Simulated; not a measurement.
# Si3H8O2: a spread of methods and bases

How do the results and run time of Si3H8O2 respond when the settings are drawn wide?

Program: an electronic-structure code, Gaussian basis. Level of theory: the settings change from run to run. These are calculated values, not measurements.

### 1 The molecule

An earlier PBE0-D4 in a triple-zeta def2 set relaxation fixed the geometry.

SMILES `O[SiH]([SiH3])O[SiH3]`, 13 atoms, charge 0, spin multiplicity 1.

Atoms are counted from 1 here; the program's logs count them from 0.

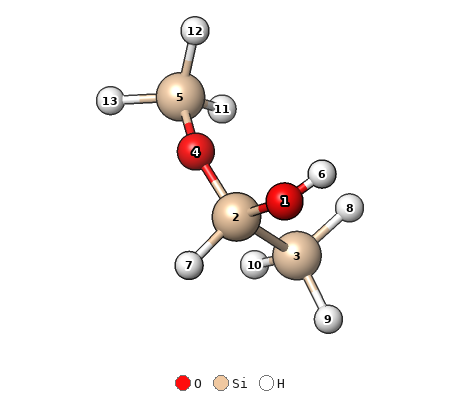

The geometry (oxygen red, silicon light orange, hydrogen white); atoms are numbered from 1 in the order of the file.

### 2 revPBE0/6-31G

Options: D3(BJ) dispersion.

File in.yaml:

```yaml
crystal:
  periodic: [false, false, false]
  atoms:
    - {symbol: O, position_ang: [-1.834547, 1.566366, 0.607842]}
    - {symbol: Si, position_ang: [-0.493975, 1.117189, -0.227415]}
    - {symbol: Si, position_ang: [-0.935664, -0.750801, -1.586878]}
    - {symbol: O, position_ang: [0.739177, 0.759111, 0.784792]}
    - {symbol: Si, position_ang: [1.785365, -0.356462, 1.360577]}
    - {symbol: H, position_ang: [-2.301734, 0.898792, 1.111892]}
    - {symbol: H, position_ang: [-0.122221, 2.324518, -1.000019]}
    - {symbol: H, position_ang: [-1.478309, -1.866083, -0.759230]}
    - {symbol: H, position_ang: [-1.944804, -0.408447, -2.625665]}
    - {symbol: H, position_ang: [0.300690, -1.230715, -2.262984]}
    - {symbol: H, position_ang: [1.521580, -1.675379, 0.723482]}
    - {symbol: H, position_ang: [1.609591, -0.478652, 2.829151]}
    - {symbol: H, position_ang: [3.175151, 0.065763, 1.059156]}
basis:
  gaussian: {orbitals: 6-31G}
hamiltonian: {xc: {name: revPBE0}, dispersion: d3bj}
output: {forces: true}
```

Started as:

```sh
> dft run in.yaml --threads 2 --pin off --events-out ev --progress --plain --max-ram 32768MiB --backend cpu
```

What it wrote, shortened:

```text
Functional definition: revPBE0
  name "revPBE0"
  cite "Zhang & Yang, Phys. Rev. Lett. 80, 890 (1998) doi:10.1103/PhysRevLett.80.890"
  cite "Adamo & Barone, J. Chem. Phys. 110, 6158 (1999) doi:10.1063/1.478522"
  cite "Perdew, Burke & Ernzerhof, Phys. Rev. Lett. 77, 3865 (1996) doi:10.1103/PhysRevLett.77.3865"
[...]
826 factors; integrals over basis functions are off by at most 2.2e-4 eV
[...]
mean field -27847.06291464 eV, -1023.3606866957 hartree, gradient 2.8e-5 eV, S^2 0.000000; 0 other end points of the search recorded, 0 dependent functions left out
[...]
reference -27847.06295793 eV, -1023.3606882868 hartree; 33, 33 occupied and 40, 40 virtual orbitals, 826 factors
Total energy: -27847.70747997 eV, -1023.3843740347 hartree
Atom 0 at    -1.834547     1.566366     0.607842 Å, force    -1.974935     0.577209     1.081308 eV/Å
Atom 1 at    -0.493975     1.117189    -0.227415 Å, force     0.865661     0.309562    -2.541234 eV/Å
Atom 2 at    -0.935664    -0.750801    -1.586878 Å, force     0.008437     0.030422     0.029794 eV/Å
Atom 3 at     0.739177     0.759111     0.784792 Å, force     0.013052     0.687720     0.198753 eV/Å
Atom 4 at     1.785365    -0.356462     1.360577 Å, force     1.448218    -1.118254     0.968644 eV/Å
Atom 5 at    -2.301734     0.898792     1.111892 Å, force    -0.609764    -0.060522     0.480315 eV/Å
Atom 6 at    -0.122221     2.324518    -1.000019 Å, force     0.034245     0.210246    -0.181352 eV/Å
Atom 7 at    -1.478309    -1.866083    -0.759230 Å, force    -0.106288    -0.222514     0.144490 eV/Å
Atom 8 at    -1.944804    -0.408447    -2.625665 Å, force    -0.194659     0.072452    -0.177162 eV/Å
Atom 9 at     0.300690    -1.230715    -2.262984 Å, force     0.233920    -0.089416    -0.115446 eV/Å
Atom 10 at     1.521580    -1.675379     0.723482 Å, force    -0.053307    -0.346514    -0.158331 eV/Å
Atom 11 at     1.609591    -0.478652     2.829151 Å, force    -0.008198    -0.088942     0.336995 eV/Å
Atom 12 at     3.175151     0.065763     1.059156 Å, force     0.343618     0.038552    -0.066774 eV/Å
Dipole moment:     0.048748    -0.488296     0.029622 e Å
```

Wall time 3.5 s (2 threads, shared host).

Largest force 2.702 eV/Å, dipole 2.36 D.

### 3 revPBE0/def2-mTZVP

This run has a point charge of 1.00 e beside it, D4 dispersion.

Edit in.yaml of step 2 so:

```diff
@@ -17,4 +17,3 @@
 basis:
-  gaussian: {orbitals: 6-31G}
-hamiltonian: {xc: {name: revPBE0}, dispersion: d3bj}
-output: {forces: true}
+  gaussian: {orbitals: def2-mTZVP, point_charges: [{charge: 1.00, position_ang: [5.782, -0.902, -0.111]}]}
+hamiltonian: {xc: {name: revPBE0}, dispersion: d4}
```

Launched as before.

What it wrote, shortened:

```text
Functional definition: revPBE0
  name "revPBE0"
  cite "Zhang & Yang, Phys. Rev. Lett. 80, 890 (1998) doi:10.1103/PhysRevLett.80.890"
  cite "Adamo & Barone, J. Chem. Phys. 110, 6158 (1999) doi:10.1063/1.478522"
  cite "Perdew, Burke & Ernzerhof, Phys. Rev. Lett. 77, 3865 (1996) doi:10.1103/PhysRevLett.77.3865"
[...]
1325 factors; their error is unknown
[...]
mean field -27855.65247583 eV, -1023.6763472473 hartree, gradient 5.2e-5 eV, S^2 0.000000; 0 other end points of the search recorded, 0 dependent functions left out
reference -27855.65252486 eV, -1023.6763490492 hartree; 33, 33 occupied and 105, 105 virtual orbitals, 1325 factors
Total energy: -27856.37087946 eV, -1023.7027480937 hartree
```

Wall time 4 s (2 threads, shared host); peak memory 0.34 GiB.

### 4 wB97M-V/6-31G*

Options: the search for lower states set to off.

Edit in.yaml of step 3 so:

```diff
@@ -17,3 +17,5 @@
 basis:
-  gaussian: {orbitals: def2-mTZVP, point_charges: [{charge: 1.00, position_ang: [5.782, -0.902, -0.111]}]}
-hamiltonian: {xc: {name: revPBE0}, dispersion: d4}
+  gaussian: {orbitals: "6-31G*"}
+hamiltonian: {xc: {name: wB97M-V}}
+scf: {lower_state_search: off}
+output: {forces: true}
```

Same command.

What it wrote:

```text
Functional definition: wB97M-V
  name "wB97M-V"
  cite "Mardirossian & Head-Gordon, J. Chem. Phys. 144, 214110 (2016) doi:10.1063/1.4952647"
  cite "Becke, J. Chem. Phys. 107, 8554 (1997) doi:10.1063/1.475007"
  cite "Vydrov & Van Voorhis, J. Chem. Phys. 133, 244103 (2010) doi:10.1063/1.3521275"
  # Of w^i u^j: cxij and so on, Table III.
  parameter omega = 0.3/bohr
  parameter cx = 0.15
  parameter cx01 = 1.007
  parameter cx10 = 0.259
  parameter css00 = 0.443
  parameter css04 = -1.437
  parameter css10 = -4.535
  parameter css20 = -3.390
  parameter css43 = 4.278
  parameter cos00 = 1.000
  parameter cos10 = 1.358
  parameter cos20 = 2.924
  parameter cos21 = -8.812
  parameter cos60 = -1.390
  parameter cos61 = 9.142
  parameter b = 6.0
  parameter c = 0.01
  gx(w, u) = 1 - cx + cx01*u + cx10*w
  gss(w, u) = css00 + css04*u^4 + css10*w + css20*w^2 + css43*w^4*u^3
  gos(w, u) = cos00 + cos10*w + (cos20 + cos21*u)*w^2 + (cos60 + cos61*u)*w^6
  exchange = spin_sum(e_x_unif_sr(omega)*gx(b97_w, b97_u_x)) + cx*exact_x_sr(omega) + exact_x_lr(omega)
  correlation = spin_sum(e_c_pw_mod_same_spin*gss(b97_w, b97_u_same))
      + integral(e_c_pw_mod_opposite_spin*gos(b97_w_opposite, b97_u_opposite)) + vv10(b, c)
these checks for a lower state are left out or cut short: stability, starts, cluster_reference, orbital_swaps, neighbouring_geometries, increment
1002 factors; integrals over basis functions are off by at most 9.1e-4 eV
329 factors; integrals over basis functions are off by at most 4.0e-6 eV
mean field evaluation 1: about -27849.1865 eV, gradient 5.8e1 eV
mean field evaluation 2: about -27847.7028 eV, gradient 6.7e1 eV
mean field evaluation 4: about -27855.0038 eV, gradient 2.0e0 eV
mean field evaluation 8: about -27855.1884 eV, gradient 9.6e-2 eV
mean field evaluation 16: about -27855.1884 eV, gradient 2.4e-5 eV
mean field -27855.18842082 eV, -1023.6592935402 hartree, gradient 7.3e-6 eV, S^2 0.000000; 0 other end points of the search recorded, 0 dependent functions left out
the calculation of the forces begins
reference -27855.18847610 eV, -1023.6592955718 hartree; 33, 33 occupied and 70, 70 virtual orbitals, 1002 factors
Total energy: -27855.18847610 eV, -1023.6592955718 hartree
Atom 0 at    -1.834547     1.566366     0.607842 Å, force    -0.299798     0.468734     0.013595 eV/Å
Atom 1 at    -0.493975     1.117189    -0.227415 Å, force     0.024761    -0.018588    -0.630615 eV/Å
Atom 2 at    -0.935664    -0.750801    -1.586878 Å, force     0.025581     0.087722     0.057765 eV/Å
Atom 3 at     0.739177     0.759111     0.784792 Å, force     0.072482     0.214833     0.106701 eV/Å
Atom 4 at     1.785365    -0.356462     1.360577 Å, force     0.380050    -0.327343     0.233670 eV/Å
Atom 5 at    -2.301734     0.898792     1.111892 Å, force    -0.169210    -0.300175     0.199781 eV/Å
Atom 6 at    -0.122221     2.324518    -1.000019 Å, force    -0.043193    -0.066229     0.016632 eV/Å
Atom 7 at    -1.478309    -1.866083    -0.759230 Å, force     0.012528     0.026174    -0.047815 eV/Å
Atom 8 at    -1.944804    -0.408447    -2.625665 Å, force     0.034386    -0.026969     0.041990 eV/Å
Atom 9 at     0.300690    -1.230715    -2.262984 Å, force    -0.051775     0.004333     0.018569 eV/Å
Atom 10 at     1.521580    -1.675379     0.723482 Å, force     0.027831     0.020760     0.027772 eV/Å
Atom 11 at     1.609591    -0.478652     2.829151 Å, force     0.032162    -0.028295    -0.062456 eV/Å
Atom 12 at     3.175151     0.065763     1.059156 Å, force    -0.045805    -0.054956     0.024410 eV/Å
Dipole moment:    -0.025329    -0.297924     0.121286 e Å
Checks for a lower state left out: stability, starts, cluster_reference, orbital_swaps, neighbouring_geometries, increment
```

Run time: 10 s. Hardware: 2 threads, shared host; peak memory 0.26 GiB.

Largest force 0.631 eV/Å, dipole 1.55 D.

### 5 PBE0/aug-cc-pVDZ

Set apart from the defaults: atoms shaken by 0.08 Å, a grid of angular degree 11, a point charge of 0.50 e beside it, the search for lower states set to off.

File in.yaml:

```yaml
crystal:
  periodic: [false, false, false]
  atoms:
    - {symbol: O, position_ang: [-1.681160, 1.629659, 0.644868]}
    - {symbol: Si, position_ang: [-0.468718, 1.122315, -0.234703]}
    - {symbol: Si, position_ang: [-0.967529, -0.858445, -1.487056]}
    - {symbol: O, position_ang: [0.603970, 0.778667, 0.724324]}
    - {symbol: Si, position_ang: [1.963684, -0.133965, 1.309466]}
    - {symbol: H, position_ang: [-2.357139, 0.731235, 1.039106]}
    - {symbol: H, position_ang: [-0.021200, 2.395100, -1.038357]}
    - {symbol: H, position_ang: [-1.401537, -1.823147, -0.704225]}
    - {symbol: H, position_ang: [-2.047512, -0.242513, -2.741287]}
    - {symbol: H, position_ang: [0.239795, -1.229516, -2.252908]}
    - {symbol: H, position_ang: [1.547111, -1.418963, 0.806698]}
    - {symbol: H, position_ang: [1.544749, -0.581576, 2.790349]}
    - {symbol: H, position_ang: [3.031346, 0.044895, 0.939235]}
basis:
  gaussian: {orbitals: aug-cc-pVDZ, final_grid: {core_spheres: 5, valence_spheres: 4, degree: 11}, point_charges: [{charge: 0.50, position_ang: [7.284, 0.564, 0.038]}]}
hamiltonian: {xc: {name: PBE0}}
scf: {lower_state_search: off}
output: {forces: true}
```

Same command.

What it wrote, shortened:

```text
Functional definition: PBE0
  name "PBE0"
  cite "Adamo & Barone, J. Chem. Phys. 110, 6158 (1999) doi:10.1063/1.478522"
  cite "Perdew, Burke & Ernzerhof, Phys. Rev. Lett. 77, 3865 (1996) doi:10.1103/PhysRevLett.77.3865"
  parent pbe
[...]
1942 factors; integrals over basis functions are off by at most 8.7e-4 eV
[...]
mean field -27840.35611923 eV, -1023.1142165105 hartree, gradient 4.2e-6 eV, S^2 0.000000; 0 other end points of the search recorded, 0 dependent functions left out
[...]
reference -27840.35620836 eV, -1023.1142197859 hartree; 33, 33 occupied and 166, 166 virtual orbitals, 1942 factors
Total energy: -27840.35620836 eV, -1023.1142197859 hartree
Atom 0 at    -1.681160     1.629659     0.644868 Å, force    -7.033358    -3.016344     3.874238 eV/Å
Atom 1 at    -0.468718     1.122315    -0.234703 Å, force    -3.235125     1.418275    -8.028409 eV/Å
[...]
Atom 5 at    -2.357139     0.731235     1.039106 Å, force     3.334497     4.468486    -1.875021 eV/Å
Atom 6 at    -0.021200     2.395100    -1.038357 Å, force    -0.396452    -0.880129     0.196388 eV/Å
Atom 7 at    -1.401537    -1.823147    -0.704225 Å, force    -1.784991    -3.546732     2.585120 eV/Å
Atom 8 at    -2.047512    -0.242513    -2.741287 Å, force     1.360203    -1.262663     1.931286 eV/Å
Atom 9 at     0.239795    -1.229516    -2.252908 Å, force     0.354489    -0.336638    -0.103665 eV/Å
Atom 10 at     1.547111    -1.418963     0.806698 Å, force     0.142601    -1.253249    -0.852688 eV/Å
Atom 11 at     1.544749    -0.581576     2.790349 Å, force     1.016449     1.207152    -0.972357 eV/Å
Atom 12 at     3.031346     0.044895     0.939235 Å, force    12.782018     3.087953    -4.035187 eV/Å
Dipole moment:     0.220822    -0.365740     0.297551 e Å
Checks for a lower state left out: stability, starts, cluster_reference, orbital_swaps, neighbouring_geometries, increment
```

Run time: 8.5 s. Hardware: 2 threads, shared host; peak memory 0.64 GiB.

Largest force 16.880 eV/Å, dipole 2.50 D.

### 6 BHLYP/def2-TZVPP

This run has atoms shaken by 0.03 Å.

File in.yaml:

```yaml
crystal:
  periodic: [false, false, false]
  atoms:
    - {symbol: O, position_ang: [-1.834428, 1.537359, 0.577074]}
    - {symbol: Si, position_ang: [-0.542442, 1.117824, -0.258744]}
    - {symbol: Si, position_ang: [-0.923079, -0.730066, -1.579232]}
    - {symbol: O, position_ang: [0.686048, 0.806879, 0.813352]}
    - {symbol: Si, position_ang: [1.817041, -0.347667, 1.385252]}
    - {symbol: H, position_ang: [-2.367370, 0.875953, 1.107658]}
    - {symbol: H, position_ang: [-0.134604, 2.305056, -0.995385]}
    - {symbol: H, position_ang: [-1.515271, -1.868799, -0.740470]}
    - {symbol: H, position_ang: [-1.917399, -0.429056, -2.649287]}
    - {symbol: H, position_ang: [0.311566, -1.224549, -2.250573]}
    - {symbol: H, position_ang: [1.533438, -1.634278, 0.673437]}
    - {symbol: H, position_ang: [1.651723, -0.477793, 2.884952]}
    - {symbol: H, position_ang: [3.125856, 0.070218, 1.045588]}
basis:
  gaussian: {orbitals: def2-TZVPP}
hamiltonian: {xc: {name: BHLYP}}
output: {forces: true}
```

Same command.

What it wrote, shortened:

```text
Functional definition: BHLYP
  name "BHLYP"
  cite "Becke, J. Chem. Phys. 98, 1372 (1993) doi:10.1063/1.464304"
  cite "Becke, Phys. Rev. A 38, 3098 (1988) doi:10.1103/PhysRevA.38.3098"
  cite "Lee, Yang & Parr, Phys. Rev. B 37, 785 (1988) doi:10.1103/PhysRevB.37.785"
[...]
1756 factors; their error is unknown
[...]
mean field -27861.24748673 eV, -1023.8819601057 hartree, gradient 3.6e-5 eV, S^2 0.000000; 0 other end points of the search recorded, 0 dependent functions left out
[...]
reference -27861.24770850 eV, -1023.8819682554 hartree; 33, 33 occupied and 267, 267 virtual orbitals, 1756 factors
Total energy: -27861.24770850 eV, -1023.8819682554 hartree
Atom 0 at    -1.834428     1.537359     0.577074 Å, force    -2.626003    -1.319082     1.839734 eV/Å
Atom 1 at    -0.542442     1.117824    -0.258744 Å, force     1.978947    -0.192227     0.888645 eV/Å
[...]
Atom 3 at     0.686048     0.806879     0.813352 Å, force     1.012042    -1.555923     0.158323 eV/Å
Atom 4 at     1.817041    -0.347667     1.385252 Å, force    -2.846192     0.880246    -0.271748 eV/Å
Atom 5 at    -2.367370     0.875953     1.107658 Å, force     1.453964     1.714060    -1.403289 eV/Å
Atom 6 at    -0.134604     2.305056    -0.995385 Å, force    -0.063186     0.173549    -0.236655 eV/Å
Atom 7 at    -1.515271    -1.868799    -0.740470 Å, force     0.398652     0.662332    -0.455646 eV/Å
Atom 8 at    -1.917399    -0.429056    -2.649287 Å, force     0.181692    -0.013333     0.215015 eV/Å
Atom 9 at     0.311566    -1.224549    -2.250573 Å, force    -0.199569     0.085867     0.184647 eV/Å
Atom 10 at     1.533438    -1.634278     0.673437 Å, force     0.088938     0.302565     0.382381 eV/Å
Atom 11 at     1.651723    -0.477793     2.884952 Å, force     0.099239     0.018402    -0.833193 eV/Å
Atom 12 at     3.125856     0.070218     1.045588 Å, force     1.028331     0.386223    -0.165250 eV/Å
Dipole moment:    -0.002491    -0.290184     0.129884 e Å
```

It took 17 s on 2 threads, shared host; peak memory 1.1 GiB.

Largest force 3.467 eV/Å, dipole 1.53 D.

### 7 PBE0/cc-pVTZ-DK

Set apart from the defaults: charge +1, multiplicity 2, D3(BJ) dispersion.

File in.yaml:

```yaml
crystal:
  periodic: [false, false, false]
  atoms:
    - {symbol: O, position_ang: [-1.834547, 1.566366, 0.607842]}
    - {symbol: Si, position_ang: [-0.493975, 1.117189, -0.227415]}
    - {symbol: Si, position_ang: [-0.935664, -0.750801, -1.586878]}
    - {symbol: O, position_ang: [0.739177, 0.759111, 0.784792]}
    - {symbol: Si, position_ang: [1.785365, -0.356462, 1.360577]}
    - {symbol: H, position_ang: [-2.301734, 0.898792, 1.111892]}
    - {symbol: H, position_ang: [-0.122221, 2.324518, -1.000019]}
    - {symbol: H, position_ang: [-1.478309, -1.866083, -0.759230]}
    - {symbol: H, position_ang: [-1.944804, -0.408447, -2.625665]}
    - {symbol: H, position_ang: [0.300690, -1.230715, -2.262984]}
    - {symbol: H, position_ang: [1.521580, -1.675379, 0.723482]}
    - {symbol: H, position_ang: [1.609591, -0.478652, 2.829151]}
    - {symbol: H, position_ang: [3.175151, 0.065763, 1.059156]}
basis:
  gaussian: {orbitals: cc-pVTZ-DK}
total_charge: 1
magnetization: {spin_polarized: true, initial_magnetization: 1}
hamiltonian: {xc: {name: PBE0}, dispersion: d3bj}
output: {forces: true}
```

Launched as before.

What it wrote, shortened:

```text
Functional definition: PBE0
  name "PBE0"
  cite "Adamo & Barone, J. Chem. Phys. 110, 6158 (1999) doi:10.1063/1.478522"
  cite "Perdew, Burke & Ernzerhof, Phys. Rev. Lett. 77, 3865 (1996) doi:10.1103/PhysRevLett.77.3865"
  parent pbe
[...]
1669 factors; their error is unknown
[...]
mean field -27891.36287520 eV, -1024.9886802188 hartree, gradient 3.5e-5 eV, S^2 0.755679; 3 other end points of the search recorded, 0 dependent functions left out
[...]
reference -27891.36291543 eV, -1024.9886816974 hartree; 33, 32 occupied and 241, 242 virtual orbitals, 1669 factors
Total energy: -27891.64754918 eV, -1024.9991417948 hartree
Relativity: scalar
Atom 0 at    -1.834547     1.566366     0.607842 Å, force     0.443211    -0.807034    -1.044859 eV/Å
Atom 1 at    -0.493975     1.117189    -0.227415 Å, force     0.337345     2.267122     2.571117 eV/Å
[...]
Atom 3 at     0.739177     0.759111     0.784792 Å, force    -1.533074     0.231299    -1.571576 eV/Å
Atom 4 at     1.785365    -0.356462     1.360577 Å, force     1.584934    -1.014426     1.295826 eV/Å
Atom 5 at    -2.301734     0.898792     1.111892 Å, force    -0.262185     0.072725     0.430614 eV/Å
Atom 6 at    -0.122221     2.324518    -1.000019 Å, force     0.079357    -0.128043    -0.513273 eV/Å
Atom 7 at    -1.478309    -1.866083    -0.759230 Å, force     0.083098     0.393421     0.476888 eV/Å
Atom 8 at    -1.944804    -0.408447    -2.625665 Å, force     0.028049     0.509803     0.250631 eV/Å
Atom 9 at     0.300690    -1.230715    -2.262984 Å, force     0.291379     0.457102     0.302833 eV/Å
Atom 10 at     1.521580    -1.675379     0.723482 Å, force    -0.196320     0.044318    -0.216835 eV/Å
Atom 11 at     1.609591    -0.478652     2.829151 Å, force    -0.155554     0.061342    -0.132246 eV/Å
Atom 12 at     3.175151     0.065763     1.059156 Å, force    -0.103749     0.087045    -0.175802 eV/Å
Dipole moment:    -0.295412    -0.351844    -0.406285 e Å
```

Run time: 36 s. Hardware: 2 threads, shared host; peak memory 1.1 GiB.

Largest force 3.444 eV/Å, ⟨S²⟩ 0.756.

### 8 revPBE/def2-SVP

Options: density fitting with def2-universal-jkfit, a grid of angular degree 23, D4 dispersion.

Edit in.yaml of step 7 so:

```diff
@@ -17,6 +17,3 @@
 basis:
-  gaussian: {orbitals: cc-pVTZ-DK}
-total_charge: 1
-magnetization: {spin_polarized: true, initial_magnetization: 1}
-hamiltonian: {xc: {name: PBE0}, dispersion: d3bj}
-output: {forces: true}
+  gaussian: {orbitals: def2-SVP, fitting: {mean_field: def2-universal-jkfit}, final_grid: {core_spheres: 8, valence_spheres: 7, degree: 23}}
+hamiltonian: {xc: {name: revPBE}, dispersion: d4}
```

Same command.

What it wrote:

```text
Functional definition: revPBE
  name "revPBE"
  cite "Zhang & Yang, Phys. Rev. Lett. 80, 890 (1998) doi:10.1103/PhysRevLett.80.890"
  cite "Perdew, Burke & Ernzerhof, Phys. Rev. Lett. 77, 3865 (1996) doi:10.1103/PhysRevLett.77.3865"
  parameter kappa = 1.245
  parameter beta = 0.06672455060314922
  exchange = pbe_x(kappa = kappa, mu = beta*pi^2/3)
  correlation = pbe_c(beta = beta)
682 factors; integrals over basis functions are off by at most 3.4e-1 eV
mean field evaluation 1: about -27833.2052 eV, gradient 7.3e1 eV
mean field evaluation 2: about -27788.0729 eV, gradient 1.6e2 eV
mean field evaluation 4: about -27842.6794 eV, gradient 5.2e0 eV
mean field evaluation 8: about -27842.7784 eV, gradient 1.5e-1 eV
mean field -27842.77843179 eV, -1023.2032348551 hartree, gradient 7.6e-5 eV, S^2 0.000000; 0 other end points of the search recorded, 0 dependent functions left out
reference -27842.77847731 eV, -1023.2032365281 hartree; 33, 33 occupied and 89, 89 virtual orbitals, 682 factors
Total energy: -27843.64123350 eV, -1023.2349422332 hartree
```

Wall time 1.5 s (2 threads, shared host).

(Part 1 of 2 ends here.)

Hardware for the timed runs behind this: 2 threads (processor not recorded), plus one NVIDIA H100 GPU for one of the runs. Some GPUs were shared with other jobs. The program was a development build.
